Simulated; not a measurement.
# Molecular dynamics of I4/m (COD entry) Ti5Te4, size series (36 atoms), part 2 of 3

Aim: follow I4/m (COD entry) Ti5Te4, size series (36 atoms) for a short time with forces from DFT, then look at structure and electrons in the last frame.

Kohn-Sham DFT, PBE, PAW (set soft_2), plane waves.

The cell: 20 Ti and 16 Te. The main run has no spin polarisation. No spin–orbit coupling is included.

So far. Step 2 (Single point at the start): The r.m.s. force component of 0.47 eV/Å and the pressure of 1.6 GPa set the starting point.

### Step 3. Dynamics at 600 K

A Nosé–Hoover thermostat steers the temperature while disturbing the dynamics little. The time step is 2.0 fs.

input.yaml reads:

```yaml
crystal:
  lattice:
    - [10.164, 0.0, 0.0]
    - [0.0, 10.164, 0.0]
    - [0.0, 0.0, 7.544]
  atoms:
    [... the 36 atom lines of step 2 ...]
kpoints:
  mp_grid: { grid: [1, 1, 1] }
hamiltonian:
  xc: pbe
scf:
  occupations: { method: gaussian, width: 0.025 }
output:
  forces: true
  stress: true
md:
  timestep: 2.0
  n_steps: 132
  ensemble: nvt_nose_hoover
  temperature: 600
  initial_velocities: maxwell_boltzmann
  seed: 7292
```

Run with:

```sh
$ dft run input.yaml --threads 4 --pin off --max-ram 8192MiB --backend cpu --events-out ev --progress --plain --runs-dir out
```

Numbers of over 12 decimals in the logs are rounded to 6 here.

The log of the run:

```text
Warning: md: disabling space-group detection — thermal motion breaks the input geometry's symmetry, so no spatial operation reduces the k-mesh or symmetrises the density; time reversal is kept, so that k and −k are solved as one point where they differ and the mesh holds both, and exact exchange and, on two spinor components, a DFT+U term hold to it where the run has them: [...]
Warning: output.stress: scf.convergence.dr2_threshold = 3.6e-8 eV (the default of an md: trajectory) is looser than the 3.6e-9 eV advised for a printed stress (1e-10 eV for each atom of the cell: 36). What an SCF threshold leaves in a stress goes as its square root, and in the free energy as the threshold itself, and one threshold admits the most on a small cell: [...]
[...]
Crystal: 36 atoms, lattice volume = 779.347 Å³
Basis set: ecut = 420 eV, 15185 PW (Γ), exchange–correlation on 144×144×108 points (8 copies of the dense FFT grid, shifted against one another)
Bands: 298, of which v1, the nominal top of the filled ones, is band 248 counted from 1 (247 counted from 0)
Symmetry: 1 space group operations
k-points: 1
[...]
SCF iter   1: F=—  HF=-161694.414138 eV  |F-HF|=—  |Δ(HF+E_count)|=         —  Δρ=1.35e-2  dr2=2.90e0  ethr=1.77e-3  ⟨swp⟩=7.0  Hψ=1153  notcnv=0  defer=21
[...]
SCF iter  17: F=-161694.131019 eV  HF=-161694.131019 eV  |F-HF|=1.51e-8  |Δ(HF+E_count)|=   1.43e-9  Δρ=9.55e-7  dr2=1.72e-8  ethr=7.26e-12  ⟨swp⟩=4.0  Hψ=654  notcnv=0
SCF 1 converged in 17 iterations: F = -161694.131019 eV  dr2 = 1.72e-8
[...]
md step     0: t =     0.00 fs  T =   600.0 K  F+E_penalty+E_count = -161694.13101872 eV  E_kin = 2.714460 eV  conserved = -161691.41655875 eV  P_inst = 1.9561 GPa  (17 SCF iters)
[... from here on, the SCF cycles and remarks between the steps are left out ...]
md step     1: t =     2.00 fs  T =   599.7 K  F+E_penalty+E_count = -161694.12984103 eV  E_kin = 2.713273 eV  conserved = -161691.41656863 eV  P_inst = 1.9624 GPa  (13 SCF iters)
md step     2: t =     4.00 fs  T =   597.3 K  F+E_penalty+E_count = -161694.11875611 eV  E_kin = 2.702197 eV  conserved = -161691.41656106 eV  P_inst = 1.9732 GPa  (13 SCF iters)
md step     3: t =     6.00 fs  T =   592.7 K  F+E_penalty+E_count = -161694.09786119 eV  E_kin = 2.681345 eV  conserved = -161691.41653156 eV  P_inst = 1.9883 GPa  (14 SCF iters)
md step     4: t =     8.00 fs  T =   586.0 K  F+E_penalty+E_count = -161694.06756847 eV  E_kin = 2.651144 eV  conserved = -161691.41647935 eV  P_inst = 2.0075 GPa  (14 SCF iters)
md step     5: t =    10.00 fs  T =   577.4 K  F+E_penalty+E_count = -161694.02859001 eV  E_kin = 2.612309 eV  conserved = -161691.41642454 eV  P_inst = 2.0306 GPa  (8 SCF iters)
md step     6: t =    12.00 fs  T =   567.1 K  F+E_penalty+E_count = -161693.98173224 eV  E_kin = 2.565657 eV  conserved = -161691.41638549 eV  P_inst = 2.0571 GPa  (8 SCF iters)
md step     7: t =    14.00 fs  T =   555.2 K  F+E_penalty+E_count = -161693.92768922 eV  E_kin = 2.511912 eV  conserved = -161691.41636240 eV  P_inst = 2.0865 GPa  (7 SCF iters)
md step     8: t =    16.00 fs  T =   541.9 K  F+E_penalty+E_count = -161693.86702352 eV  E_kin = 2.451685 eV  conserved = -161691.41634259 eV  P_inst = 2.1180 GPa  (6 SCF iters)
md step     9: t =    18.00 fs  T =   527.3 K  F+E_penalty+E_count = -161693.80030868 eV  E_kin = 2.385603 eV  conserved = -161691.41630718 eV  P_inst = 2.1513 GPa  (6 SCF iters)
md step    10: t =    20.00 fs  T =   511.6 K  F+E_penalty+E_count = -161693.72833430 eV  E_kin = 2.314499 eV  conserved = -161691.41624838 eV  P_inst = 2.1861 GPa  (13 SCF iters)
md step    11: t =    22.00 fs  T =   495.0 K  F+E_penalty+E_count = -161693.65220340 eV  E_kin = 2.239506 eV  conserved = -161691.41616852 eV  P_inst = 2.2215 GPa  (6 SCF iters)
md step    12: t =    24.00 fs  T =   477.9 K  F+E_penalty+E_count = -161693.57330384 eV  E_kin = 2.162038 eV  conserved = -161691.41607245 eV  P_inst = 2.2569 GPa  (5 SCF iters)
md step    13: t =    26.00 fs  T =   460.6 K  F+E_penalty+E_count = -161693.49323791 eV  E_kin = 2.083719 eV  conserved = -161691.41596677 eV  P_inst = 2.2914 GPa  (4 SCF iters)
md step    14: t =    28.00 fs  T =   443.5 K  F+E_penalty+E_count = -161693.41373826 eV  E_kin = 2.006298 eV  conserved = -161691.41585770 eV  P_inst = 2.3240 GPa  (4 SCF iters)
md step    15: t =    30.00 fs  T =   426.9 K  F+E_penalty+E_count = -161693.33656889 eV  E_kin = 1.931554 eV  conserved = -161691.41575168 eV  P_inst = 2.3540 GPa  (4 SCF iters)
md step    16: t =    32.00 fs  T =   411.4 K  F+E_penalty+E_count = -161693.26341849 eV  E_kin = 1.861186 eV  conserved = -161691.41565552 eV  P_inst = 2.3804 GPa  (5 SCF iters)
md step    17: t =    34.00 fs  T =   397.1 K  F+E_penalty+E_count = -161693.19579588 eV  E_kin = 1.796712 eV  conserved = -161691.41557530 eV  P_inst = 2.4027 GPa  (4 SCF iters)
md step    18: t =    36.00 fs  T =   384.5 K  F+E_penalty+E_count = -161693.13493738 eV  E_kin = 1.739377 eV  conserved = -161691.41551671 eV  P_inst = 2.4203 GPa  (4 SCF iters)
md step    19: t =    38.00 fs  T =   373.6 K  F+E_penalty+E_count = -161693.08173368 eV  E_kin = 1.690087 eV  conserved = -161691.41548350 eV  P_inst = 2.4328 GPa  (4 SCF iters)
md step    20: t =    40.00 fs  T =   364.6 K  F+E_penalty+E_count = -161693.03668296 eV  E_kin = 1.649355 eV  conserved = -161691.41547612 eV  P_inst = 2.4401 GPa  (12 SCF iters)
md step    21: t =    42.00 fs  T =   357.5 K  F+E_penalty+E_count = -161692.99987285 eV  E_kin = 1.617293 eV  conserved = -161691.41549342 eV  P_inst = 2.4422 GPa  (5 SCF iters)
md step    22: t =    44.00 fs  T =   352.3 K  F+E_penalty+E_count = -161692.97099193 eV  E_kin = 1.593615 eV  conserved = -161691.41553295 eV  P_inst = 2.4392 GPa  (5 SCF iters)
md step    23: t =    46.00 fs  T =   348.7 K  F+E_penalty+E_count = -161692.94937290 eV  E_kin = 1.577685 eV  conserved = -161691.41559053 eV  P_inst = 2.4315 GPa  (4 SCF iters)
[...]
md step   125: t =   250.00 fs  T =   570.2 K  F+E_penalty+E_count = -161692.63402200 eV  E_kin = 2.579478 eV  conserved = -161691.41515612 eV  P_inst = 3.1723 GPa  (3 SCF iters)
md step   126: t =   252.00 fs  T =   577.5 K  F+E_penalty+E_count = -161692.65360356 eV  E_kin = 2.612691 eV  conserved = -161691.41513419 eV  P_inst = 3.1977 GPa  (3 SCF iters)
md step   127: t =   254.00 fs  T =   585.4 K  F+E_penalty+E_count = -161692.67534246 eV  E_kin = 2.648203 eV  conserved = -161691.41511973 eV  P_inst = 3.2193 GPa  (3 SCF iters)
md step   128: t =   256.00 fs  T =   593.7 K  F+E_penalty+E_count = -161692.69940772 eV  E_kin = 2.686164 eV  conserved = -161691.41511448 eV  P_inst = 3.2367 GPa  (3 SCF iters)
md step   129: t =   258.00 fs  T =   602.7 K  F+E_penalty+E_count = -161692.72581512 eV  E_kin = 2.726569 eV  conserved = -161691.41511977 eV  P_inst = 3.2499 GPa  (3 SCF iters)
md step   130: t =   260.00 fs  T =   612.1 K  F+E_penalty+E_count = -161692.75440020 eV  E_kin = 2.769231 eV  conserved = -161691.41513855 eV  P_inst = 3.2589 GPa  (7 SCF iters)
md step   131: t =   262.00 fs  T =   621.9 K  F+E_penalty+E_count = -161692.78480355 eV  E_kin = 2.813764 eV  conserved = -161691.41516894 eV  P_inst = 3.2636 GPa  (4 SCF iters)
md step   132: t =   264.00 fs  T =   632.1 K  F+E_penalty+E_count = -161692.81646792 eV  E_kin = 2.859581 eV  conserved = -161691.41520868 eV  P_inst = 3.2644 GPa  (7 SCF iters)
NSCF: frozen V_eff on 1 k-points
the band table was solved once a step of the walk had ended and its energy, with any forces and stress, was formed, with the checks that follow a solve (961 applications of the Hamiltonian). They found nothing against the state; the energy, forces and stress were not computed again (output.eigenvalues in the input reference)
SCF converged after 7 iterations
Free energy (F): -161692.816468 eV
[...]
Internal energy: -161692.813871 eV  (E = F + TS)
E sigma→0 (E₀):  -161692.815169 eV
Entropy (-TS):   -0.002597 eV (-0.072 meV/atom)
Fermi energy:    12.895197 eV
[...]
--- Forces (eV/Å), atoms counted from 1 ---
  atom   1  Ti    -1.82028972    -1.19699027     0.05053287
  atom   2  Ti    -0.67792689     0.73890389     0.05837182
  atom   3  Ti    -0.86603936    -1.13318299     0.15880675
  atom   4  Ti     0.87393479    -0.04859245    -0.16800911
  atom   5  Ti     0.08883144    -0.16677549     0.15548313
  atom   6  Ti     0.21130026     0.50984513    -1.04102414
  atom   7  Ti     0.46814241     0.25878309     0.33296110
  atom   8  Ti     0.29285833    -0.95466110    -0.32583337
  atom   9  Ti    -0.04344675     0.36792124    -0.57713509
  atom  10  Ti     0.29032638     1.44711622     0.32047595
  atom  11  Te    -0.38783307     0.08144191    -0.24142071
  atom  12  Te    -1.30887094     0.21310886     0.92248068
  atom  13  Te     1.29979683     1.30899645    -0.33432658
  atom  14  Te     0.06170991    -0.25400227    -0.64072138
[...]
atom  35  Te    -0.42939867    -0.50660684     0.90610032
  atom  36  Te     0.13313022    -0.50819629    -0.77810211
  max |Σ_I F_I| component: 1.63e-5 eV/Å
--- Stress (GPa, compression-positive) ---
        1.417277       0.402791       0.338037
        0.402791       1.050282       1.234606
        0.338037       1.234606       6.116202
  P = ⅓ Tr σ = 2.8613 GPa (28.613 kbar)
--- Band table (eV) ---
[...]
--- MD trajectory: 132 steps, t = 0.0 → 264.0 fs ---
  final state: T = 632.1 K   F+E_penalty+E_count = -161692.81646792 eV   E_kin = 2.859581 eV
  conserved energy: peak-to-peak 1.582e-3 eV (4.395e-5 eV/atom) over 264.0 fs
```

Run time: 8.6 min. Hardware: 4 threads of Arm Neoverse V2, shared host; peak memory 1.1 GiB.

The program notes that the SCF threshold is loose for the stress and it switched symmetry off.

The trajectory, sampled:

```
time (fs)  T (K)  potential (meV/atom)  conserved (meV/atom)
      0.0    600                   0.0                  0.00
     18.0    527                   9.2                  0.01
     36.0    384                  27.7                  0.03
     52.0    346                  33.7                  0.02
     70.0    365                  34.0                  0.02
     88.0    424                  30.7                  0.03
    106.0    504                  25.9                  0.01
    124.0    488                  32.6                  0.03
    140.0    479                  36.7                  0.04
    158.0    531                  33.0                  0.03
    176.0    550                  33.2                  0.03
    194.0    543                  36.5                  0.03
    212.0    515                  42.5                  0.04
    228.0    510                  45.3                  0.04
    246.0    557                  42.5                  0.04
    264.0    632                  36.5                  0.04
```

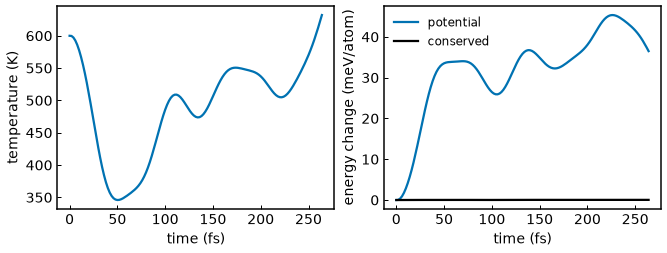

Temperature and energies against time.

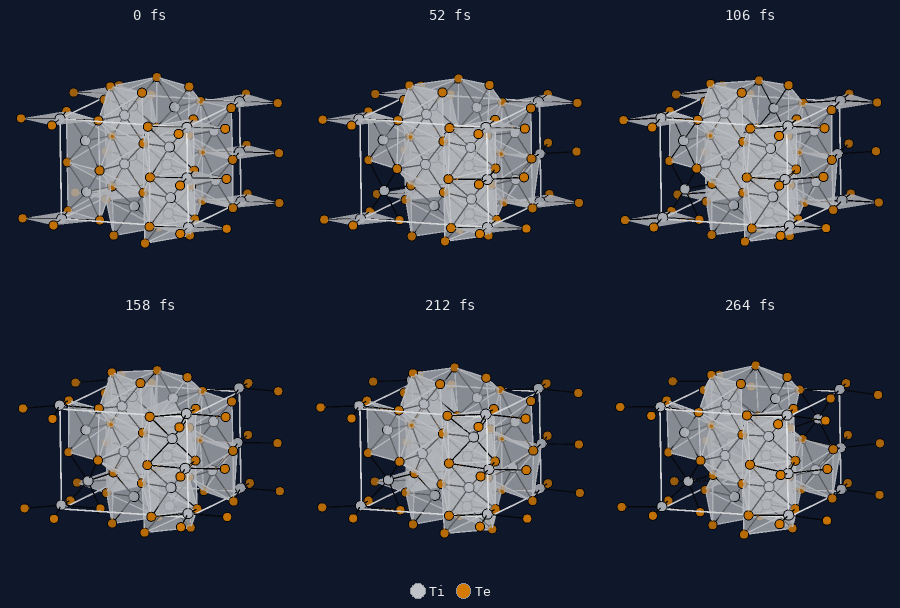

6 frames of the run.

Mean square displacement from the first frame to the last: Ti 0.046 Å², Te 0.024 Å².

Positions (Å) and forces (eV/Å) at 264.0 fs:

```xyz
36
Lattice="10.164 0.000 0.000 0.000 10.164 0.000 0.000 0.000 7.544" Properties=species:S:1:pos:R:3:forces:R:3 pbc="T T T"
Ti   10.266    0.071    7.739   -1.820   -1.197    0.051
Ti    5.095    5.019    2.073   -0.678    0.739    0.058
Ti    3.386    6.460    7.437   -0.866   -1.133    0.159
Ti    6.791    3.907    7.467    0.874   -0.049   -0.168
Ti    3.874    3.239    7.472    0.089   -0.167    0.155
Ti    6.227    6.791    0.007    0.211    0.510   -1.041
Ti    8.209    1.364    1.800    0.468    0.259    0.333
Ti    1.870    8.940    1.931    0.293   -0.955   -0.326
Ti    8.901    8.119    1.946   -0.043    0.368   -0.577
Ti    1.198    1.803    1.768    0.290    1.447    0.321
Te    0.706    7.262    7.647   -0.388    0.081   -0.241
Te    9.652    2.882    7.380   -1.309    0.213    0.922
Te    2.836    0.481    0.057    1.300    1.309   -0.334
Te    7.377    9.553    0.070    0.062   -0.254   -0.641
Te    5.607    2.263    1.835   -0.106   -0.400    0.568
Te    4.437    7.865    1.809    0.752    0.430    1.179
Te    7.869    5.569    1.801    0.842    0.367    0.054
Te    2.309    4.449    2.067   -0.024   -0.337   -1.256
Ti   -0.035   10.182    3.304   -0.390    0.001    0.933
Ti    5.184    5.000    5.495   -0.588    0.972   -0.152
Ti    3.154    6.318    3.733    0.371    0.334    0.739
Ti    7.007    3.852    3.673   -0.132   -0.516    0.787
Ti    3.776    2.990    3.954   -0.122    1.183   -0.510
Ti    6.407    6.886    3.745   -0.436    0.633   -0.510
Ti    8.358    1.202    5.514    0.134   -0.108    0.991
Ti    1.728    9.146    5.764   -0.101   -1.531   -0.543
Ti    9.076    8.237    5.787   -0.812    1.315   -0.062
Ti    0.992    1.556    5.681    0.993    0.780   -0.495
Te    0.595    7.403    3.915    0.247   -0.299   -0.973
Te    9.604    2.953    3.725    0.073   -0.704   -0.191
Te    2.710    0.569    3.749    0.571   -0.133    0.168
Te    7.382    9.623    3.707   -0.200   -0.799    0.187
Te    5.704    2.218    5.606    0.281   -0.661    0.090
Te    4.465    8.091    5.501    0.460   -0.686    0.198
Te    8.052    5.698    5.560   -0.429   -0.507    0.906
Te    2.273    4.585    5.773    0.133   -0.508   -0.778
```

The mean square displacement by time lag:

```
time lag (fs)  Te (Å²)  Ti (Å²)
          2.0   3.8e-5   9.9e-5
         12.0  0.00135  0.00346
         22.0  0.00441   0.0110
         34.0   0.0100   0.0240
         38.0   0.0123   0.0288
         50.0   0.0199   0.0434
         60.0   0.0268   0.0543
         72.0   0.0354   0.0643
         82.0   0.0423   0.0693
         94.0   0.0500   0.0711
         98.0   0.0523   0.0709
        110.0   0.0586   0.0679
        120.0   0.0628   0.0638
        132.0   0.0666   0.0583
```

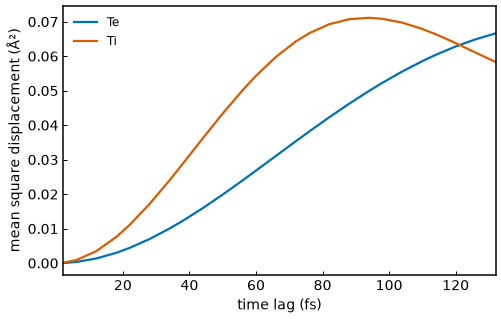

Mean square displacement against time lag.

Over the second half of 264 fs the temperature averages 534 K, rising from about 501 to 571 K (means over the first and last quarter of that half). The conserved energy stays within 0.044 meV/atom, peak to peak. From first frame to last Ti has the largest mean square displacement, 0.046 Å² at the end; the farthest move is 0.44 Å. The run spans 0.26 ps, too short for its means to be equilibrium values.

### Step 4. Distances and neighbours late in the run

The g(r) is a mean over the second half.

Density 6.39 g/cm³, 21.65 Å³ an atom.

Mean of 15 frames. Pair distribution functions g(r), in bins of 0.2 Å:

```csv
r (Å),total,Ti-Ti,Ti-Te,Te-Te
2.50,0.09,0.11,0.12,0.00
2.70,2.96,1.15,5.27,0.00
2.90,3.65,3.20,5.38,0.00
3.10,1.12,2.44,0.73,0.00
3.30,0.72,2.10,0.13,0.00
3.50,0.62,1.43,0.00,0.91
3.70,1.25,1.12,0.00,4.62
3.90,0.80,0.75,0.00,2.86
4.10,0.45,0.25,0.06,1.72
4.30,0.49,0.13,0.46,1.12
4.50,0.86,0.25,0.89,1.72
4.70,0.92,0.55,1.34,0.46
4.90,1.11,1.78,1.12,0.03
5.10,1.40,1.46,1.93,0.00
5.30,1.17,0.88,1.75,0.17
5.50,0.71,0.36,0.73,1.20
5.70,1.01,0.45,1.17,1.48
5.90,1.19,0.82,1.57,0.84
6.10,1.05,1.26,1.16,0.46
6.30,1.26,1.77,1.21,0.58
6.50,1.05,0.77,1.06,1.46
6.70,0.55,0.22,0.59,0.97
6.90,0.67,0.39,0.79,0.82
7.10,0.67,0.65,0.50,1.10
7.30,1.10,1.33,0.89,1.27
7.50,1.59,2.00,1.06,2.30
7.70,0.80,0.70,0.88,0.77
7.90,1.12,1.34,1.07,0.90
```

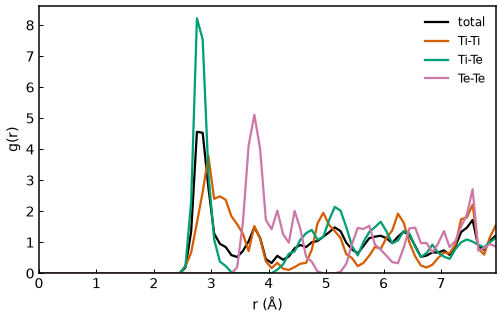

Pair distribution functions.

(Part 2 of 3 ends here.)

[Logs are printed without paths, hosts, clocks, repeated set-up lines and the standing remarks that a program may print on its own settings, such as how far it seeks lower states.]

[Hosts, paths, dates, database ids (printed as entryN), source tags and the programs' standing remarks are cut or masked in the printed files.]
